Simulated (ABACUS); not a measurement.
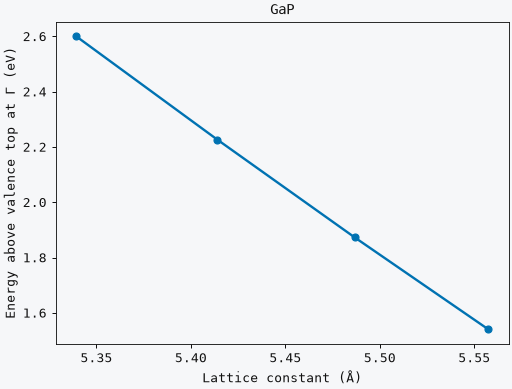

Lowest conduction level at Γ, counted from the valence-band top at Γ.

System: zincblende GaP, space group F-43m (No. 216), 2 atoms in the primitive cell. The cell is scaled uniformly. Method: M06-L, SG15 ONCV 1.2 PBE, no spin polarisation, no spin-orbit coupling, 5×5×5 k mesh, 1279 eV cutoff (ABACUS).

**How does this level move from a = 5.339 Å to a = 5.557 Å?**

Γ falls by 1.06 eV.

**What is the deformation potential dE/d ln V?**

A straight line against ln V has a slope of −8.8 eV at Γ.

The values:
```
       cell  Γ (eV)
a = 5.339 Å    2.60
a = 5.414 Å    2.23
a = 5.487 Å    1.87
a = 5.557 Å    1.54
```

The smallest gap over all k points computed is 1.67, 1.72, 1.77 and 1.54 eV in turn; it lies up to 0.94 eV under the lowest value plotted. The potentials were made for another functional.

Run times: 4 timed runs behind this (M06-L equation of state; inputs of 2 atoms) took 16 to 19 s of wall time each, on 4 MPI ranks of Intel Xeon Platinum 8559C (Emerald Rapids). The hosts were shared with other jobs.
